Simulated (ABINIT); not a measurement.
# Excitons of CaF2 (Fluorite): kernels and approximations, part 2 of 3

How far does the k mesh set the exciton binding of CaF2 (Fluorite)?

ABINIT 10.8.3; PBE and many-body steps on it, plane waves. Known limits of the many-body steps: not at the basis limit; coarse k mesh; bindings not settled in the k mesh.

So far. Step 5 (Dielectric constant by perturbation theory): The field response gives a mean ε∞ of 2.27, which the model screening below takes as its input. Step 6 (Excitons): The lowest state lies at 9.075 eV, 1.503 eV under the direct gap.

## (7) Model screening

Level of this step: Bethe-Salpeter equation on PBE with a scissors shift, plane waves, norm-conserving pseudopotentials (ABINIT).

The input, run.abi:

```
acell 3*1.0 Angstrom
rprim 
  0.000000000000 2.731000000000 2.731000000000
  2.731000000000 0.000000000000 2.731000000000
  2.731000000000 2.731000000000 -0.000000000000
ntypat 2
znucl 20 9
natom 3
typat 1 2 2
xred 
  0.000000000000 0.000000000000 0.000000000000
  0.250000000000 0.250000000000 0.250000000000
  0.750000000000 0.750000000000 0.750000000000
pp_dirpath "pseudos"
pseudos "Ca.upf, F.upf"
ecut 36
ngkpt 4 4 4
nshiftk 1
shiftk 0 0 0
kptopt 1
chksymbreak 0
istwfk *1
occopt 1
irdwfk 1
optdriver 99
bs_calctype 1
mbpt_sciss 2.993 eV
bs_loband 10
nband 13
bs_exchange_term 1
bs_coulomb_term 21
bs_coupling 0
bs_algorithm 1
bs_freq_mesh 0 14 0.1 eV
zcut 0.1 eV
ecuteps 3
ecutwfn 18
inclvkb 2
mdf_epsinf 2.27
irdden 1
indata_prefix "in"
outdata_prefix "out"
tmpdata_prefix "tmp"
```

On the command line:

```bash
$ OMP_NUM_THREADS=1 mpirun -n 4 abinit run.abi > log
```

Numbers of over 12 decimals in the logs are rounded to 6 here.

The program printed:

```text
.Version 10.8.3 of ABINIT. v10.8.2 released Aug 2026.

 Symmetries : space group Fm -3 m (#225); Bravais cF (face-center cubic)
[... echo of the input left out ...]
== DATASET  1 ==================================================================
-   mpi_nproc: 4, omp_nthreads: 1 (-1 if OMP is not activated)

--- !DatasetInfo
iteration_state: {dtset: 1, }
dimensions: {natom: 3, nkpt: 8, mband: 13, nsppol: 1, nspinor: 1, nspden: 1, mpw: 1008, }
cutoff_energies: {ecut:  18.0, pawecutdg:  -1.0, }
electrons: {nelect:   2.40000000E+01, charge:   0.00000000E+00, occopt:   1.00000000E+00, tsmear:   1.00000000E-02, }

 Exciton: Calculation of dielectric properties by solving the Bethe-Salpeter equation
 in frequency domain and reciprocal space on a transitions basis set.
 Based on a program developed by L. Reining, V. Olevano, F. Sottile,
 S. Albrecht, and G. Onida. Incorporated in ABINIT by M. Giantomassi.

.Using double precision arithmetic ; gwpc =  8

[... cell and pseudopotentials left out ...]
--------------------------------------------------------------------------------

 ==== K-mesh for the wavefunctions ====
 Number of points in the irreducible wedge :     8
[... list of points left out ...]
 Together with 48 symmetry operations and time-reversal symmetry
 yields    64 points in the full Brillouin Zone.

 ==== Q-mesh for the screening function ====
 Number of points in the irreducible wedge :     8
[... list of points left out ...]
 Together with 48 symmetry operations and time-reversal symmetry
 yields    64 points in the full Brillouin Zone.

 vcoul_init : cutoff-mode = AUXILIARY_FUNCTION
 q-points for optical limit:   1
     1)      0.000010    0.000020    0.000030
 setmesh: FFT mesh size selected  =    20x   20x   20
[...]
average of density, n =  0.087167
 r_s =    1.3991
 omega_plasma =   28.4794 [eV]

. Writing resonant excitonic Hamiltonian on file out_BSR; file size=   0.00 [Gb].
 Direct diagonalization of the resonant excitonic Hamiltonian, Matrix size= 192
. Using LAPACK sequential version.
 Excitonic eigenvalues in eV up to n=   32
   9.20672   9.20742   9.20751   9.67527   9.77740   9.86226   9.88184   9.89536
   9.91868   9.94947  10.11162  10.18675  10.19435  10.21772  10.22376  10.24114
  10.25618  10.26019  10.26754  10.27800  10.30936  10.32960  10.33700  10.35963
  10.40742  10.42498  10.43174  10.44401  10.45337  10.46659  10.47072  10.49760

 First excitonic eigenvalue=    9.21 [eV]
 Last  excitonic eigenvalue=   12.37 [eV]

 GW  direct gap      10.58  0.00 [eV]
 EXC direct gap       9.21  0.00 [eV]
 EXC binding energy   1.37  0.00 [eV]

 Excitonic eigenvalues up to the GW energy gap [eV]
  1 (  9.21  0.00)
  2 (  9.21  0.00)
  3 (  9.21  0.00)
[...]
37 ( 10.56  0.00)
 38 ( 10.57  0.00)

 Macroscopic dielectric function:
 omega [eV] <KS_RPA_nlf>  <GW_RPA_nlf>  <BSE>
   0.0000   1.1080   0.0000   1.0812   0.0000   1.0957   0.0000
   0.1000   1.1080   0.0000   1.0812   0.0000   1.0957   0.0000
   0.2000   1.1080   0.0001   1.0812   0.0000   1.0957   0.0000
[...]
0.8000   1.1088   0.0002   1.0815   0.0001   1.0962   0.0001
   0.9000   1.1091   0.0002   1.0816   0.0001   1.0964   0.0002

 Writing KS-RPA macroscopic dielectric function without local fields to file: out_RPA_NLF_MDF
 Writing GW-RPA macroscopic dielectric function without local fields to file: out_GW_NLF_MDF
 Writing EXC Macroscopic dielectric function to file: out_EXC_MDF

== END DATASET(S) ==============================================================
================================================================================

 -outvars: echo values of variables after computation  --------
           etotal      0.0000000000E+00
            nband          13
             nkpt           8
          spgroup         225
 [... the other variables as echoed above ...]

 Calculation completed.
```

Elapsed: 2.3 s, on 4 MPI ranks of Arm Neoverse V2, shared host; peak memory 0.08 GiB.

Numbers from this step:

```yaml
direct_gap_of_the_transition_levels: 10.58 eV
transitions_in_the_window: 192
first_strong_exciton_over_a_fiftieth_of_the_strongest_listed: 9.207 eV
lowest_state: 9.207 eV
binding_of_the_lowest_state_below_the_direct_gap: 1.371 eV
coulomb_term_of_one_mesh_cell: 1.308 eV
```

The binding is 1.0 times the screened Coulomb term of one mesh cell (1.31 eV), so it is not shown settled.

The lowest state lies at 9.207 eV, 1.371 eV under the direct gap.

The ε₂ has structure finer than the step of the table below, so its rows give means over 1 eV, whole bins alone (the curve runs from 0 to 13.9 eV). Peaks (eV: height): BSE 9.2: 1.51, 10.3: 0.977, 10.8: 1.10, 11.6: 0.689; no electron-hole interaction 10.6: 0.611, 12.1: 2.35, 12.9: 1.03; Kohn-Sham, no shift 7.6: 0.626, 9.1: 2.27, 9.9: 1.08.

Mean over the three Cartesian directions of q; broadening 0.1 eV; transition window only. Limits: finite bands, cutoff and mesh; coarse k mesh; exciton not shown settled in the k mesh. ε₂ against photon energy; means over each step:

```tsv
photon energy (eV)	BSE	no electron-hole interaction	Kohn-Sham, no shift
1	1.9e-4	1.2e-4	2.8e-4
2	4.0e-4	2.4e-4	6.0e-4
3	6.7e-4	3.8e-4	0.00103
4	0.00106	5.7e-4	0.00172
5	0.00167	8.2e-4	0.00301
6	0.00281	0.00122	0.00645
7	0.00553	0.00187	0.0596
8	0.0170	0.00315	0.165
9	0.416	0.00661	0.783
10	0.349	0.0625	0.455
11	0.501	0.162	0.0372
12	0.214	0.787	0.00756
13	0.0143	0.453	0.00366
```

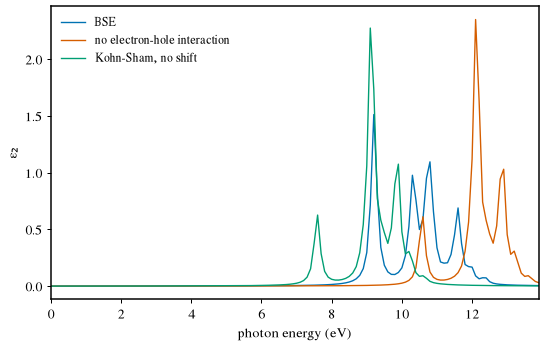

ε₂, plotted against photon energy.

## (8) Empty states on the mesh, 6×6×6 mesh, 24 bands

This step: DFT, PBE, plane waves, norm-conserving pseudopotentials.

Edit run.abi of step 7 so:

```diff
@@ -16,3 +16,3 @@
 ecut 36
-ngkpt 4 4 4
+ngkpt 6 6 6
 nshiftk 1
@@ -21,21 +21,10 @@
 chksymbreak 0
+iscf -2
+irdden 1
 istwfk *1
-occopt 1
-irdwfk 1
-optdriver 99
-bs_calctype 1
-mbpt_sciss 2.993 eV
-bs_loband 10
-nband 13
-bs_exchange_term 1
-bs_coulomb_term 21
-bs_coupling 0
-bs_algorithm 1
-bs_freq_mesh 0 14 0.1 eV
-zcut 0.1 eV
-ecuteps 3
-ecutwfn 18
-inclvkb 2
-mdf_epsinf 2.27
-irdden 1
+nband 24
+nbdbuf 4
+tolwfr 1e-09
+nstep 60
+prtvol 0
 indata_prefix "in"
```

The program printed:

```text
.Version 10.8.3 of ABINIT. v10.8.2 released Aug 2026.

 Symmetries : space group Fm -3 m (#225); Bravais cF (face-center cubic)
[... echo of the input left out ...]
== DATASET  1 ==================================================================
-   mpi_nproc: 4, omp_nthreads: 1 (-1 if OMP is not activated)

--- !DatasetInfo
iteration_state: {dtset: 1, }
dimensions: {natom: 3, nkpt: 16, mband: 24, nsppol: 1, nspinor: 1, nspden: 1, mpw: 2874, }
cutoff_energies: {ecut:  36.0, pawecutdg:  -1.0, }
[...]
-1.27968   -0.68522   -0.65691   -0.57890   -0.57890   -0.57890   -0.03237   -0.03237
  -0.03237    0.03516    0.03516    0.03516    0.31390    0.38217    0.38217    0.45720
   0.45720    0.45720    0.66866    0.66866    0.66866    0.88587    0.91338    0.91345
 prteigrs : prtvol=0 or 1, do not print more k-points.

== END DATASET(S) ==============================================================
================================================================================

 -outvars: echo values of variables after computation  --------
            nband          24
             nkpt          16
          spgroup         225
 [... the other variables as echoed above ...]

 Calculation completed.
```

It took 5 s on 4 MPI ranks; peak memory 0.26 GiB.

This step gave:

| Property | Result |
| --- | --- |
| gap | 7.332 eV |
| k of the valence top | 0.5, 0.5, 0 |
| k of the conduction bottom | 0, 0, 0 |
| least direct gap | 7.585 eV |
| k points computed | 16 |
| lowest point of the top converged band, above the valence top | 15.35 eV |

On this mesh the gap is 7.332 eV.

## (9) k mesh (6×6×6)

This step: Bethe-Salpeter equation on PBE with a scissors shift, plane waves, norm-conserving pseudopotentials.

Edit run.abi of step 8 so:

```diff
@@ -21,10 +21,21 @@
 chksymbreak 0
-iscf -2
+istwfk *1
+occopt 1
+irdwfk 1
+optdriver 99
+bs_calctype 1
+mbpt_sciss 2.993 eV
+bs_loband 10
+nband 13
+bs_exchange_term 1
+bs_coulomb_term 21
+bs_coupling 0
+bs_algorithm 1
+bs_freq_mesh 0 14 0.1 eV
+zcut 0.1 eV
+ecuteps 3
+ecutwfn 18
+inclvkb 2
+mdf_epsinf 2.27
 irdden 1
-istwfk *1
-nband 24
-nbdbuf 4
-tolwfr 1e-09
-nstep 60
-prtvol 0
 indata_prefix "in"
```

The program printed:

```text
.Version 10.8.3 of ABINIT. v10.8.2 released Aug 2026.

 Symmetries : space group Fm -3 m (#225); Bravais cF (face-center cubic)
[... echo of the input left out ...]
== DATASET  1 ==================================================================
-   mpi_nproc: 4, omp_nthreads: 1 (-1 if OMP is not activated)

--- !DatasetInfo
iteration_state: {dtset: 1, }
dimensions: {natom: 3, nkpt: 16, mband: 13, nsppol: 1, nspinor: 1, nspden: 1, mpw: 1018, }
cutoff_energies: {ecut:  18.0, pawecutdg:  -1.0, }
electrons: {nelect:   2.40000000E+01, charge:   0.00000000E+00, occopt:   1.00000000E+00, tsmear:   1.00000000E-02, }

 Exciton: Calculation of dielectric properties by solving the Bethe-Salpeter equation
 in frequency domain and reciprocal space on a transitions basis set.
 Based on a program developed by L. Reining, V. Olevano, F. Sottile,
 S. Albrecht, and G. Onida. Incorporated in ABINIT by M. Giantomassi.

.Using double precision arithmetic ; gwpc =  8

[... cell and pseudopotentials left out ...]
--------------------------------------------------------------------------------

 ==== K-mesh for the wavefunctions ====
 Number of points in the irreducible wedge :    16
[... list of points left out ...]
 Together with 48 symmetry operations and time-reversal symmetry
 yields   216 points in the full Brillouin Zone.

 ==== Q-mesh for the screening function ====
 Number of points in the irreducible wedge :    16
[... list of points left out ...]
 Together with 48 symmetry operations and time-reversal symmetry
 yields   216 points in the full Brillouin Zone.

 vcoul_init : cutoff-mode = AUXILIARY_FUNCTION
 q-points for optical limit:   1
     1)      0.000010    0.000020    0.000030
 setmesh: FFT mesh size selected  =    20x   20x   20
[...]
average of density, n =  0.087168
 r_s =    1.3991
 omega_plasma =   28.4796 [eV]

. Writing resonant excitonic Hamiltonian on file out_BSR; file size=   0.00 [Gb].
 Direct diagonalization of the resonant excitonic Hamiltonian, Matrix size= 648
. Using LAPACK sequential version.
 Excitonic eigenvalues in eV up to n=   32
   9.49051   9.49118   9.49162   9.91368   9.99231  10.01512  10.01880  10.02819
  10.04190  10.06507  10.07015  10.09751  10.17470  10.17860  10.23848  10.29273
  10.39158  10.40077  10.40387  10.40536  10.42480  10.42961  10.43320  10.43336
  10.44499  10.45447  10.47329  10.50376  10.51053  10.51935  10.52281  10.53664

 First excitonic eigenvalue=    9.49 [eV]
 Last  excitonic eigenvalue=   12.76 [eV]

 GW  direct gap      10.58  0.00 [eV]
 EXC direct gap       9.49  0.00 [eV]
 EXC binding energy   1.09  0.00 [eV]

 Excitonic eigenvalues up to the GW energy gap [eV]
  1 (  9.49  0.00)
  2 (  9.49  0.00)
  3 (  9.49  0.00)
[...]
45 ( 10.56  0.00)
 46 ( 10.57  0.00)

 Macroscopic dielectric function:
 omega [eV] <KS_RPA_nlf>  <GW_RPA_nlf>  <BSE>
   0.0000   1.0989   0.0000   1.0742   0.0000   1.0867   0.0000
   0.1000   1.0989   0.0000   1.0742   0.0000   1.0867   0.0000
   0.2000   1.0990   0.0000   1.0742   0.0000   1.0867   0.0000
[...]
0.8000   1.0997   0.0002   1.0745   0.0001   1.0872   0.0001
   0.9000   1.0999   0.0002   1.0746   0.0001   1.0874   0.0002

 Writing KS-RPA macroscopic dielectric function without local fields to file: out_RPA_NLF_MDF
 Writing GW-RPA macroscopic dielectric function without local fields to file: out_GW_NLF_MDF
 Writing EXC Macroscopic dielectric function to file: out_EXC_MDF

== END DATASET(S) ==============================================================
================================================================================

 -outvars: echo values of variables after computation  --------
           etotal      0.0000000000E+00
            nband          13
             nkpt          16
          spgroup         225
 [... the other variables as echoed above ...]

 Calculation completed.
```

Wall time 6.3 s (4 MPI ranks); peak memory 0.35 GiB; 25 s of CPU time.

This step gave:

| Property | Result |
| --- | --- |
| direct gap of the transition levels | 10.58 eV |
| transitions in the window | 648 |
| first strong exciton (over a fiftieth of the strongest listed) | 9.491 eV |
| lowest state | 9.491 eV |
| binding of the lowest state below the direct gap | 1.087 eV |
| Coulomb term of one mesh cell | 0.8719 eV |

The binding is 1.2 times the screened Coulomb term of one mesh cell (0.87 eV), so it is not shown settled.

The lowest state lies at 9.491 eV, 1.087 eV under the direct gap.

The window of bands is narrower than in the first exciton run, so this row is not like for like with it.

## (10) Empty states on the mesh, 8×8×8 mesh, 24 bands

This step: DFT, PBE, plane waves, norm-conserving pseudopotentials.

Edit run.abi of step 9 so:

```diff
@@ -16,3 +16,3 @@
 ecut 36
-ngkpt 6 6 6
+ngkpt 8 8 8
 nshiftk 1
@@ -21,21 +21,10 @@
 chksymbreak 0
+iscf -2
+irdden 1
 istwfk *1
-occopt 1
-irdwfk 1
-optdriver 99
-bs_calctype 1
-mbpt_sciss 2.993 eV
-bs_loband 10
-nband 13
-bs_exchange_term 1
-bs_coulomb_term 21
-bs_coupling 0
-bs_algorithm 1
-bs_freq_mesh 0 14 0.1 eV
-zcut 0.1 eV
-ecuteps 3
-ecutwfn 18
-inclvkb 2
-mdf_epsinf 2.27
-irdden 1
+nband 24
+nbdbuf 4
+tolwfr 1e-09
+nstep 60
+prtvol 0
 indata_prefix "in"
```

The program printed:

```text
.Version 10.8.3 of ABINIT. v10.8.2 released Aug 2026.

 Symmetries : space group Fm -3 m (#225); Bravais cF (face-center cubic)
[... echo of the input left out ...]
== DATASET  1 ==================================================================
-   mpi_nproc: 4, omp_nthreads: 1 (-1 if OMP is not activated)

--- !DatasetInfo
iteration_state: {dtset: 1, }
dimensions: {natom: 3, nkpt: 29, mband: 24, nsppol: 1, nspinor: 1, nspden: 1, mpw: 2874, }
cutoff_energies: {ecut:  36.0, pawecutdg:  -1.0, }
[...]
-1.27968   -0.68522   -0.65691   -0.57890   -0.57890   -0.57890   -0.03237   -0.03237
  -0.03237    0.03516    0.03516    0.03516    0.31390    0.38217    0.38217    0.45720
   0.45720    0.45720    0.66866    0.66866    0.66866    0.88587    0.91338    0.91345
 prteigrs : prtvol=0 or 1, do not print more k-points.

== END DATASET(S) ==============================================================
================================================================================

 -outvars: echo values of variables after computation  --------
            nband          24
             nkpt          29
          spgroup         225
 [... the other variables as echoed above ...]

 Calculation completed.
```

It took 8.2 s on 4 MPI ranks; peak memory 0.27 GiB.

Numbers from this step:

| Property | Result |
| --- | --- |
| gap | 7.332 eV |
| k of the valence top | 0.5, 0.5, 0 |
| k of the conduction bottom | 0, 0, 0 |
| least direct gap | 7.585 eV |
| k points computed | 29 |
| lowest point of the top converged band, above the valence top | 15.38 eV |

On this mesh the gap is 7.332 eV.

## (11) k mesh (8×8×8)

This step: Bethe-Salpeter equation on PBE with a scissors shift, plane waves, norm-conserving pseudopotentials.

Edit run.abi of step 10 so:

```diff
@@ -21,10 +21,21 @@
 chksymbreak 0
-iscf -2
+istwfk *1
+occopt 1
+irdwfk 1
+optdriver 99
+bs_calctype 1
+mbpt_sciss 2.993 eV
+bs_loband 10
+nband 13
+bs_exchange_term 1
+bs_coulomb_term 21
+bs_coupling 0
+bs_algorithm 1
+bs_freq_mesh 0 14 0.1 eV
+zcut 0.1 eV
+ecuteps 3
+ecutwfn 18
+inclvkb 2
+mdf_epsinf 2.27
 irdden 1
-istwfk *1
-nband 24
-nbdbuf 4
-tolwfr 1e-09
-nstep 60
-prtvol 0
 indata_prefix "in"
```

The program printed:

```text
.Version 10.8.3 of ABINIT. v10.8.2 released Aug 2026.

 Symmetries : space group Fm -3 m (#225); Bravais cF (face-center cubic)
[... echo of the input left out ...]
== DATASET  1 ==================================================================
-   mpi_nproc: 4, omp_nthreads: 1 (-1 if OMP is not activated)

--- !DatasetInfo
iteration_state: {dtset: 1, }
dimensions: {natom: 3, nkpt: 29, mband: 13, nsppol: 1, nspinor: 1, nspden: 1, mpw: 1018, }
cutoff_energies: {ecut:  18.0, pawecutdg:  -1.0, }
[...]
Writing KS-RPA macroscopic dielectric function without local fields to file: out_RPA_NLF_MDF
 Writing GW-RPA macroscopic dielectric function without local fields to file: out_GW_NLF_MDF
 Writing EXC Macroscopic dielectric function to file: out_EXC_MDF

== END DATASET(S) ==============================================================
================================================================================

 -outvars: echo values of variables after computation  --------
           etotal      0.0000000000E+00
            nband          13
             nkpt          29
          spgroup         225
 [... the other variables as echoed above ...]

 Calculation completed.
```

Run time: 31 s. Hardware: 4 MPI ranks; peak memory 0.5 GiB; 2.1 min of CPU time.

This step gave:

```yaml
direct_gap_of_the_transition_levels: 10.58 eV
transitions_in_the_window: 1536
first_strong_exciton_over_a_fiftieth_of_the_strongest_listed: 9.566 eV
lowest_state: 9.566 eV
binding_of_the_lowest_state_below_the_direct_gap: 1.012 eV
coulomb_term_of_one_mesh_cell: 0.6539 eV
```

The binding is 1.5 times the screened Coulomb term of one mesh cell (0.65 eV), so it is not shown settled.

The lowest state lies at 9.566 eV, 1.012 eV under the direct gap.

The ε₂ has structure finer than the step of the table below, so its rows give means over 1 eV, whole bins alone (the curve runs from 0 to 13.9 eV). Peaks (eV: height): BSE 9.6: 2.00, 10.8: 0.384; no electron-hole interaction 11.1: 0.753, 11.8: 0.894, 12.7: 0.864; Kohn-Sham, no shift 8.1: 0.764, 8.9: 0.890, 9.7: 0.890.

Mean over the three Cartesian directions of q; broadening 0.1 eV; transition window only. Limits: finite bands, cutoff and mesh; exciton not shown settled in the k mesh. ε₂ against photon energy; means over each step:

```tsv
photon energy (eV)	BSE	no electron-hole interaction	Kohn-Sham, no shift
1	1.6e-4	1.1e-4	2.6e-4
2	3.6e-4	2.2e-4	5.4e-4
3	5.9e-4	3.5e-4	9.5e-4
4	9.4e-4	5.2e-4	0.00157
5	0.00148	7.7e-4	0.00278
6	0.00248	0.00114	0.00567
7	0.00470	0.00174	0.0233
8	0.0125	0.00289	0.315
9	0.217	0.00581	0.584
10	0.570	0.0239	0.381
11	0.281	0.318	0.0205
12	0.226	0.585	0.00574
13	0.0224	0.377	0.00291
```

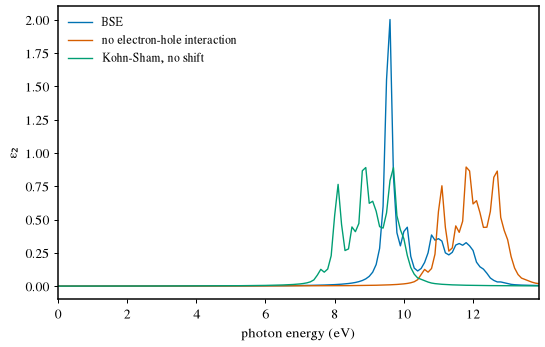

ε₂, plotted against photon energy.

The window of bands is narrower than in the first exciton run, so this row is not like for like with it.

[end of part 2 of 3]

[Paths, hosts, dates, memory and timing lines, banners, echoed tables and standing remarks are left out of the program output.]

[Logs are printed without paths, hosts, clocks, repeated set-up lines and the standing remarks that a program may print on its own settings, such as how far it seeks lower states.]

[Runs of the session that timed out or met a known fault of the program may be left out.]

[Hosts, paths, dates, database ids (printed as entryN), source tags and the programs' standing remarks are cut or masked in the printed files.]

[G0W0 gaps are taken among the corrected bands and points alone; a level outside them can change the order at an edge.]

[Where the unnamed code stands beside ABINIT at settings called matched, ABINIT's density can come from a denser mesh and the files from another edition; pairs whose starting gaps differed by over 0.03 eV were left out, so agreement reads better than it is.]
